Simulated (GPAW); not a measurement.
# XANES of Sc₂C at the Sc K edge

Sc₂C in the trigonal space group P3̄m1; a = 3.333 Å and c = 5.650 Å. Nearest to the absorbing atom are three C at 2.28 Å. GPAW gave the spectrum, with LDA and dipole transitions into the empty bands. One of the 9 atoms of the repeated cell carries a core hole, and the excited electron sits in the lowest empty state. Each line is drawn as a Gaussian of 0.9 eV full width that widens to 3.5 eV at 25 eV.

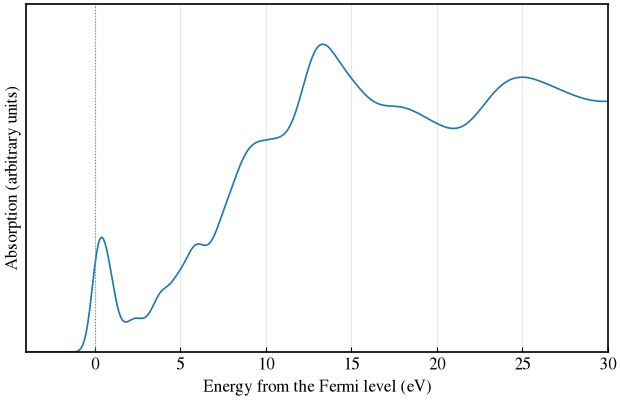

The curve peaks 13.3 eV above the Fermi level; further maxima stand at 0.4 eV and 25.0 eV (37 % and 89 % of its height). The weak maximum at 0.4 eV lies ahead of the main rise: p character mixed into the empty Sc 3d bands. Quadrupole transitions into the 3d states, which add to the pre-edge, are left out. The cell is small for a core hole: its images are 5.7 Å away. Whether Sc₂C takes this structure at room conditions isn't tested here.

Unless a measurement is named, the values are calculated.

What the underlying runs cost (GPAW, LDA, Sc2C, cutoff 430 eV), all on 2 MPI ranks of Arm Neoverse V2, shared host:

| run | atoms | k-mesh | spectrum's k-mesh | empty bands | core hole | wall time |
| --- | --- | --- | --- | --- | --- | --- |
| SCF | 3 | 9×9×5 | – | – | – | 37 s |
| core-level spectrum | 9 | 5×5×5 | 5×5×5 | 130 | XCH | 11 min |
